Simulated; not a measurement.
# Monolayer CaHBr: surface electronic structure, part 2 of 3

Aim: the bands that angle-resolved photoemission would see on monolayer CaHBr, and the vacuum level.

DFT, PBEsol, plane-wave PAW, default files, scalar-relativistic (the session's first sound run).

So far, gap on the k-mesh (eV): step 2 (relaxing the atoms) 4.08.

## Step 3: Bands by layer

The main run: bands along the zone's path, the projected DOS and the planar potential.

input.yaml

```yaml
crystal:
  lattice:
    - [3.7265688468, 0.0, 0.0]
    - [0.0, 3.7265688468, 0.0]
    - [0.0, 0.0, 20.22126]
  atoms:
    - { symbol: Br, position: [0.5, 0.0, 0.6298974554] }
    - { symbol: Ca, position: [0.0, 0.5, 0.5631883236] }
    - { symbol: H, position: [0.5, 0.5, 0.5] }
    - { symbol: H, position: [0.0, 0.0, 0.5] }
    - { symbol: Ca, position: [0.5, 0.0, 0.4368116764] }
    - { symbol: Br, position: [0.0, 0.5, 0.3701025446] }
kpoints:
  mp_grid: { grid: [8, 8, 1] }
scf:
  occupations: { method: fermi_dirac, width: 0.02 }
  n_extra_bands: 8
hamiltonian:
  xc: pbesol
  pseudopotentials: { kind: paw }
output:
  forces: true
  write_potential: true
  volumetric_format: []
  efg: { contact_densities: true }
  dos:
    projected: true
    de: 0.05
    e_range: [-30, 12]
    method: { smearing: { sigma: 0.12, scheme: gaussian } }
  eigenstates:
    kpoints:
      - [0.5, 0.5, 0.0]
      - [0.475, 0.475, 0.0]
      - [0.45, 0.45, 0.0]
      - [0.425, 0.425, 0.0]
      - [0.4, 0.4, 0.0]
      - [0.375, 0.375, 0.0]
      # [... 40 more points ...]
      - [0.5, 0.42857143, 0.0]
      - [0.5, 0.46428571, 0.0]
    e_range: [-8.0, 6.0]
    unfold:
      supercell_matrix: [[1, 0, 0], [0, 1, 0], [0, 0, 1]]
      layers:
        axis: 3
        edges: [0.173085, 0.449141, 0.472614, 0.527386, 0.550859, 0.826915]
```

The run is started by

```sh
> dft run input.yaml --threads 2 --pin off --max-ram 4096MiB --backend cpu --events-out ev --progress --plain --runs-dir out
```

Numbers of over 12 decimals in the logs are rounded to 6 here.

Log:

```text
[...]
Crystal: 6 atoms, lattice volume = 280.819 Å³
Basis set: ecut = 420 eV, 5499 PW (Γ), exchange–correlation on 50×50×288 points (8 copies of the dense FFT grid, shifted against one another)
Bands: 26, of which v1, the nominal top of the filled ones, is band 18 counted from 1 (17 counted from 0)
Symmetry: 16 space group operations
[...]
k-points: 15 of 64
[...]
SCF iter   1: F=—  HF=-9099.882599 eV  |F-HF|=—  |Δ(HF+E_count)|=         —  Δρ=3.33e-3  dr2=2.63e-2  ethr=1.77e-3  ⟨swp⟩=16.6  Hψ=3415  notcnv=0  defer=2
[...]
SCF iter   7: F=-9099.874868 eV  HF=-9099.874868 eV  |F-HF|=8.44e-9  |Δ(HF+E_count)|=   6.77e-8  Δρ=1.56e-6  dr2=1.86e-8  ethr=2.78e-10  ⟨swp⟩=18.6  Hψ=3287  notcnv=0
SCF 1 converged in 7 iterations: F = -9099.874868 eV  dr2 = 1.86e-8
[...]
NSCF: frozen V_eff on 48 k-points
SCF converged after 7 iterations
Free energy (F): -9099.874868 eV
[...]
Internal energy: -9099.874868 eV  (E = F + TS)
E sigma→0 (E₀):  -9099.874868 eV
Fermi energy:    -0.228457 eV
[...]
--- Forces (eV/Å), atoms counted from 1 ---
  atom   1  Br     0.00000000     0.00000000     0.05103358
  atom   2  Ca    -0.00000000     0.00000000     0.05330297
  atom   3  H      0.00000000     0.00000000    -0.00000000
  atom   4  H     -0.00000000     0.00000000     0.00000000
  atom   5  Ca     0.00000000     0.00000000    -0.05330297
  atom   6  Br    -0.00000000     0.00000000    -0.05103358
  max |Σ_I F_I| component: 6.31e-30 eV/Å
--- PAW observables at the nuclei: V_zz in 10²¹ V/m², potentials from the cell's mean, atoms counted from 1 ---
  atom   1  Br V_zz =    -3.588388   η = 0.0000   by run symmetry: allowed
            electrostatic potential = -4899.803844 V   contact ρ = 292709.632795 e/Å³
  atom   2  Ca V_zz =    +1.291060   η = 0.0000   by run symmetry: allowed
            electrostatic potential = -2206.017040 V   contact ρ = 41138.190874 e/Å³
  atom   3  H  V_zz =    +0.002861   η = 0.0000   by run symmetry: allowed
            electrostatic potential = -35.505268 V   contact ρ = 2.800536 e/Å³
  atom   4  H  V_zz =    +0.002861   η = 0.0000   by run symmetry: allowed
            electrostatic potential = -35.505268 V   contact ρ = 2.800536 e/Å³
  atom   5  Ca V_zz =    +1.291060   η = 0.0000   by run symmetry: allowed
            electrostatic potential = -2206.017040 V   contact ρ = 41138.190874 e/Å³
  atom   6  Br V_zz =    -3.588388   η = 0.0000   by run symmetry: allowed
            electrostatic potential = -4899.803844 V   contact ρ = 292709.632795 e/Å³
--- Band table (eV; the first three rows and the last of 15) ---
  k-point 0: bands = [... 14 lower, -3.0324, -3.0324, -2.8104, -2.2873, 1.7884, 2.5171, 3.1654, 3.3595, ... 4 higher]
  k-point 1: bands = [... 14 lower, -3.0435, -3.0250, -2.6882, -2.2806, 2.0514, 2.6474, 2.8285, 3.2527, ... 4 higher]
  k-point 2: bands = [... 14 lower, -3.0335, -3.0113, -2.6426, -2.4543, 2.3890, 2.4295, 3.0792, 3.1891, ... 4 higher]
  k-point 14: bands = [... 14 lower, -3.6829, -3.6829, -3.2104, -3.2104, 2.3082, 2.3082, 4.0105, 4.0105, ... 4 higher]
```

The job ended after 11 s (2 threads of Arm Neoverse V2, shared host; peak memory 0.54 GiB).

Numbers from this step:

```
free energy                                    : -9099.8749 eV
Fermi energy                                   : -0.2285 eV
gap on the k-mesh                              : 4.069 eV
zero of energy                                 : valence-band maximum
share of occupied states in no projected shell : 0.0173 of the occupied states in the window
ionisation potential, upper face               : 6.769 eV
ionisation potential, lower face               : 6.769 eV
```

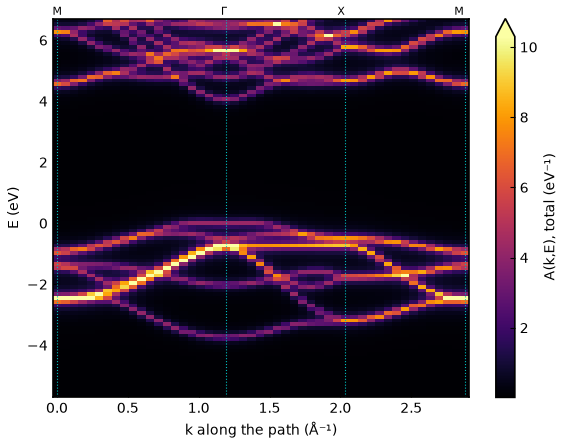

A(k,E), total over k along the path and E. Zero: valence-band maximum.

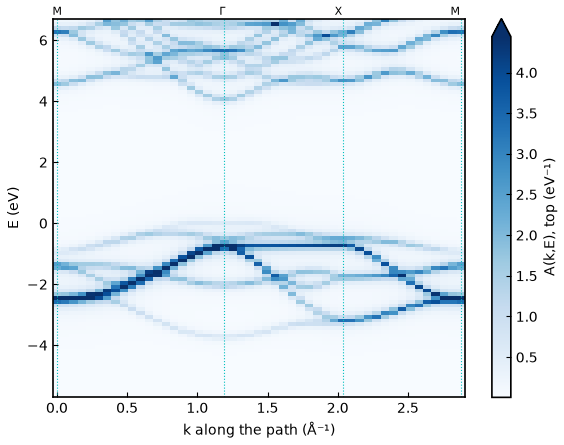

A(k,E), top over k along the path and E. Zero: valence-band maximum.

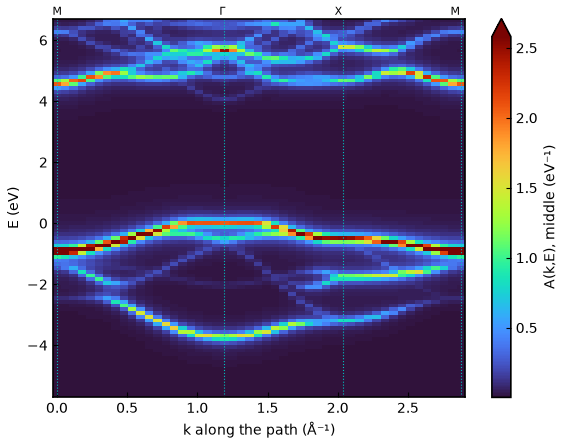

A(k,E), middle over k along the path and E. Zero: valence-band maximum.

Peaks of A(k,E) at the labelled points: for each region the eleven nearest the zero at most, each over 6 % of that point's highest, and the highest may be left out; weight and spread sum the levels within three half widths or 0.3 eV, so near peaks share levels. Peaks of the spectral function, the first 40 of 62 rows:

```
point  weight on  E (eV)  A (1/eV)  weight near the peak  rms spread of levels (eV)
    M      total   -2.49     15.92                     4                      0.002
    M      total   -1.41     8.227                     2                          0
    M      total   -0.93     8.219                     2                          0
    M      total    4.59     7.976                     2                          0
    M      total    6.29     8.023                     2                          0
    M        top   -2.49     7.776                 1.956                      0.002
    M        top   -1.41     3.717                 0.923                          0
    M        top   -0.93     0.702                 0.146                          0
    M        top    4.59     2.228                 0.558                          0
    M        top    6.29     3.364                  0.84                          0
    M     middle   -1.39     0.358                 0.053                          0
    M     middle   -0.93     5.215                  1.31                          0
    M     middle    4.59     2.419                 0.608                          0
    M     middle    6.29     0.418                 0.103                          0
    Γ      total   -3.73     4.002                     1                          0
    Γ      total   -2.03     4.046                     1                          0
    Γ      total   -0.77     16.08                     5                      0.092
    Γ      total   -0.55     5.888                     5                      0.092
    Γ      total   -0.01     4.263                     1                          0
    Γ      total    4.07      4.08                     1                          0
    Γ      total    4.79     4.187                     1                          0
    Γ      total    5.45     5.501                     4                        0.1
    Γ      total    5.67      11.6                     4                        0.1
    Γ      total    6.45     4.912                     2                      0.082
    Γ      total    6.59     4.878                     2                      0.082
    Γ        top   -3.73     0.788                 0.195                          0
    Γ        top   -2.03     1.876                 0.465                          0
    Γ        top   -0.77      7.87                 2.333                      0.083
    Γ        top   -0.01     0.625                 0.125                          0
    Γ        top    4.07     1.662                 0.409                          0
    Γ        top    4.79     1.539                 0.368                          0
    Γ        top    5.45     2.151                 1.286                      0.104
    Γ        top    5.65     3.376                 1.286                      0.104
    Γ        top    6.45     1.566                 0.687                      0.082
    Γ        top    6.59     1.791                 0.687                      0.082
    Γ     middle   -3.73      1.63                  0.41                          0
    Γ     middle   -0.53     1.006                 0.246                      0.037
    Γ     middle   -0.01     2.121                 0.527                          0
    Γ     middle    4.79     0.361                 0.084                          0
    Γ     middle    5.69     2.718                 0.772                      0.078
```

The DOS has structure finer than the step of the table below, so its rows give means over 2 eV, whole bins alone (the curve runs from -21.4 to 6.18 eV). Peaks (eV: height): total -19.4: 39.4, -13.2: 10.7, -1.8: 9.73, 4.9: 9.30; Br 4p -1.8: 8.61, -1.1: 6.91, -0.7: 5.15; H 1s -3.2: 0.797, -1.7: 0.745, -0.5: 3.57; Ca 4p/3d* 4.9: 8.16, 5.8: 5.90; Ca 4s -13.4: 0.668, -3.2: 0.645, 4.8: 0.917, 5.8: 0.594.

* holds the states left over by the projection beside any projected weight of its own. Table of DOS by E, zero at the valence-band maximum; means over each step; values in states/eV/cell:

```
E (eV)   total    Br 4p     H 1s  Ca 4p/3d*   Ca 4s    Br 4s   Ca 3p
   -20    6.00   0.0216   0.0339          0  0.0113   0.0130    5.92
   -18  2.1e-4        0        0          0       0        0  2.1e-4
   -16       0        0        0          0       0        0       0
   -14    1.97  0.00314   3.2e-4     0.0186   0.115     1.83       0
   -12  0.0259   5.9e-5   3.8e-6     1.2e-4  1.9e-4   0.0255       0
   -10       0        0        0          0       0        0       0
    -8       0        0        0          0       0        0       0
    -6       0        0        0          0       0        0       0
    -4   0.682    0.300    0.200     0.0161   0.148   0.0176       0
    -2    4.71     4.05    0.335      0.158   0.143   0.0170       0
     0    2.61     1.33     1.09      0.161  0.0248  0.00113       0
     2       0        0        0          0       0        0       0
     4    1.67   0.0360  0.00660       1.46   0.162  0.00549       0
```

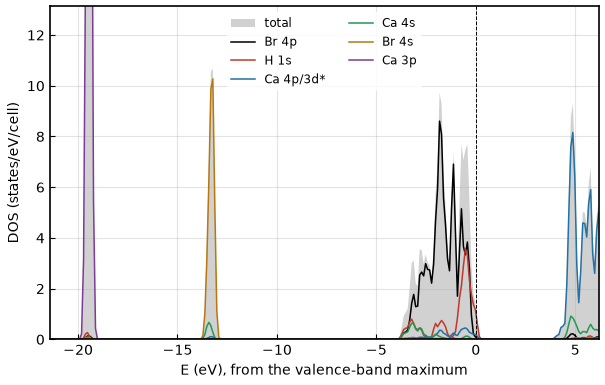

DOS against E. The peaks of deep states run off the scale.

Sums over each group's atoms; a table of it gives point samples, which can step over narrow peaks. The DOS of the group by E, zero at the valence-band maximum; 7 of 9 lines; values in states/eV:

```
E (eV)  layer 1: Br 4p  other layers: Br 4p  layer 3: H 1s  layer 2: Ca 4s  inner group: Ca 4s  layer 1: Br 4s  other layers: Br 4s
  -5.0               0                    0              0               0                   0               0                    0
  -2.5            1.37                 1.37          0.112          0.0734              0.0734         0.00344              0.00344
   0.0          0.0717               0.0717          0.988         0.00110             0.00110          1.1e-4               1.1e-4
   2.5               0                    0              0               0                   0               0                    0
   5.0          0.0636               0.0636         0.0426           0.323               0.323          0.0238               0.0238
```

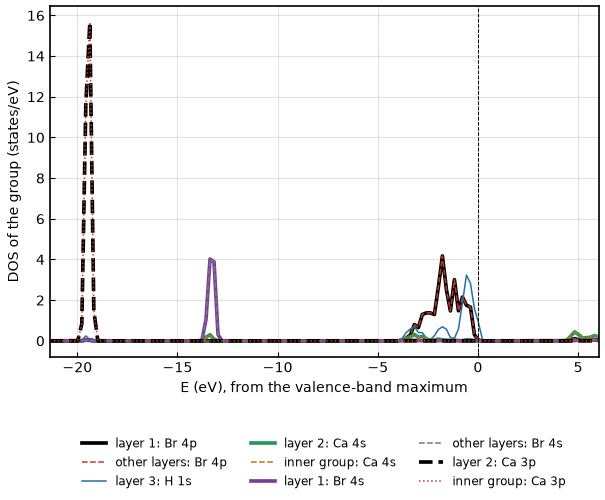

DOS of the group against E.

Simulated valence spectra by photon energy, shown to 13 eV, since a deeper line would dwarf them at some energies; the 100 % can be that line's tail at the edge; this run's widths, added to any smearing of the DOS itself: Gaussian 0.45 eV, Lorentzian 0.2 eV plus 0.05 an eV of depth. Table of intensity by binding energy, zero at the valence-band maximum; values in % of the maximum within 13 eV:

```
binding energy (eV)  21.2 eV  60 eV  150 eV  1486.7 eV  8047.8 eV
                 -1     2.27   2.92    2.63       2.09       1.70
                  0     25.9   34.2    20.0       16.3       13.1
                  1     82.6   86.7    78.9       77.2       62.2
                  2     86.4   86.7    86.8       86.6       70.2
                  3     34.9   40.0    36.2       34.1       28.8
                  4     5.15   7.11    6.25       5.07       4.57
                  5     1.32   2.18    2.63       1.74       1.55
                  6    0.684   1.58    2.23       1.24       1.17
                  7    0.427   1.47    2.29       1.14       1.17
                  8    0.294   1.58    2.58       1.23       1.38
                  9    0.216   1.88    3.14       1.50       1.86
                 10    0.165   2.49    4.12       2.09       2.91
                 11    0.131   3.89    6.19       3.56       5.64
                 12        -   8.86    13.0       9.16       16.6
```

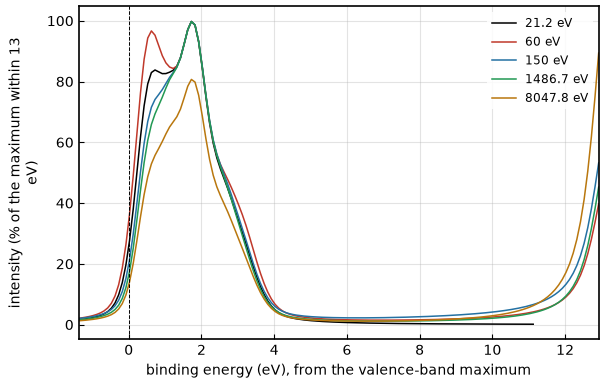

Intensity against binding energy.

Maxima picked by a test of local sharpness, so broad peaks and shoulders can be missing; peaks within 0.45 eV of a curve's cut are left out. Valence peaks, by row:

```
photon energy (eV)  binding energy (eV)  height (% of the maximum within 13 eV)  main shell  its share (%)
              21.2                1.748                                     100       Br 4p          94.64
              21.2               0.6978                                   83.84       Br 4p          77.43
                60                19.45                                   288.3       Ca 3p          99.42
                60                 13.3                                   54.55       Br 4s          92.36
                60                1.748                                     100       Br 4p          88.37
                60               0.6478                                    96.7       Br 4p          61.08
               150                19.45                                   602.5       Ca 3p          99.77
               150                 13.3                                   72.47       Br 4s          90.14
               150                1.748                                     100       Br 4p          95.65
              1487                19.45                                   156.4       Ca 3p          99.24
              1487                 13.3                                   62.45       Br 4s          96.44
              1487                1.748                                     100       Br 4p          98.65
              8048                19.45                                   52.45       Ca 3p          96.52
              8048                 13.3                                   123.9       Br 4s             99
              8048                1.748                                   80.91       Br 4p           97.8
```

The planar mean, electrostatic potential oscillates, so the rows of the table below give means over windows of 1.4 Å about each position, cut where the curve ends. Its maxima inside the range that stand out by 2 % of the span (Å: eV): 8.3: -3.95, 9.7: 1.35, 10.5: 1.35, 11.9: -3.95. Its minima: 7.6: -7.48, 8.8: -5.95, 10.1: 0.117, 11.4: -5.95, 12.6: -7.48.

From the valence-band maximum. Planar mean, electrostatic potential against z; means over each step:

```
z (Å)  planar mean, electrostatic potential (eV)
 0.70                                       6.77
 2.10                                       6.77
 3.50                                       6.77
 4.90                                       6.74
 6.30                                       4.66
 7.70                                      -5.54
 9.10                                      -3.12
10.50                                     -0.419
11.90                                      -5.43
13.30                                     -0.702
14.70                                       6.59
16.10                                       6.77
17.50                                       6.77
18.90                                       6.77
```

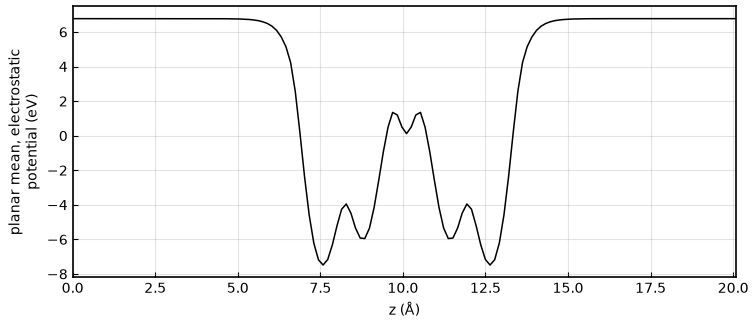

Planar mean, electrostatic potential, plotted against z.

The intensity has structure finer than the step of the table below, so its rows give means over 2 eV, whole bins alone (the curve runs from -21.4 to 1.38 eV). Peaks (eV: height): Br K-beta valence -1.5: 100.0; Br K-beta valence, E along x -1.6: 97.7; Br K-beta valence, E along y -1.6: 97.7; Br K-beta valence, E along z -1.4: 105; Br L3-N1 -13.3: 99.9.

Shapes are the site's partial DOS without matrix elements, which overweights lines from ligand s bands. The intensity by emission energy less the core level's binding energy, zero at the valence-band maximum; means over each step; values in % of the unpolarised maximum:

```
emission energy less the core level's binding energy (eV)  Br K-beta valence  Br K-beta valence, E along x  Br K-beta valence, E along y  Br K-beta valence, E along z  Br L3-N1
                                                      -20              0.946                          1.00                          1.00                         0.829      2.23
                                                      -18               1.03                          1.07                          1.07                         0.931      3.88
                                                      -16               1.14                          1.16                          1.16                          1.09      11.3
                                                      -14               1.49                          1.51                          1.51                          1.44      64.2
                                                      -12               2.07                          2.11                          2.11                          2.00      40.4
                                                      -10               3.14                          3.21                          3.21                          3.00      7.49
                                                       -8               5.45                          5.61                          5.61                          5.13      2.90
                                                       -6               11.9                          12.4                          12.4                          10.9      1.63
                                                       -4               37.3                          39.9                          39.9                          32.2      1.85
                                                       -2               89.7                          90.0                          90.0                          89.0      1.74
                                                        0               59.4                          55.7                          55.7                          66.9     0.743
```

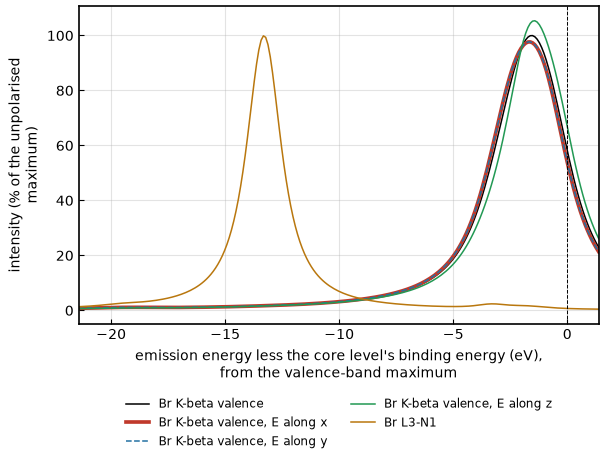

Intensity against emission energy less the core level's binding energy.

Sums over each group's atoms; left-over states aren't shared out by site. Site centres, by row:

```
       group  element  shell  occupied states  centre of occupied part (eV)  centre up to the window's top (eV)
     layer 1       Br     4s            1.909                        -13.14                              -12.78
     layer 1       Br     4p            5.714                        -1.698                              -1.597
     layer 2       Ca     4s           0.4426                        -5.901                             -0.5523
     layer 2       Ca     3p            5.918                        -19.45                              -19.45
     layer 3        H     1s            3.318                        -1.508                              -1.361
 inner group       Ca     4s           0.4426                        -5.901                             -0.5523
 inner group       Ca     3p            5.918                        -19.45                              -19.45
other layers       Br     4s            1.909                        -13.14                              -12.78
other layers       Br     4p            5.714                        -1.698                              -1.597
```

Window up to 6.2 eV. Shell moments, by row:

```
element   shell  occupied states an atom  centre of occupied part (eV)  rms width of occupied part (eV)  centre up to the window's top (eV)  rms width up to the window's top (eV)
     Br      4s                    1.909                        -13.14                            1.549                              -12.78                                  3.008
     Br      4p                    5.714                        -1.698                            1.371                              -1.597                                  1.597
     Ca      4s                   0.4426                        -5.901                            5.229                             -0.5523                                  6.759
     Ca      3p                    5.918                        -19.45                           0.1142                              -19.45                                 0.1142
     Ca  4p/3d*                   0.3534                        -1.882                            2.843                               4.759                                   2.19
      H      1s                    1.659                        -1.508                            2.822                              -1.361                                  2.969
```

(Continued in part 3 of 3.)

[Logs are printed without paths, hosts, clocks, repeated set-up lines and the standing remarks that a program may print on its own settings, such as how far it seeks lower states.]

[Hosts, paths, dates, database ids (printed as entryN), source tags and the programs' standing remarks are cut or masked in the printed files.]

[Maps of the electrostatic potential energy from the program leave out the sawtooth potential of an applied field or a dipole correction, so their vacuum need not be flat; work functions include it.]
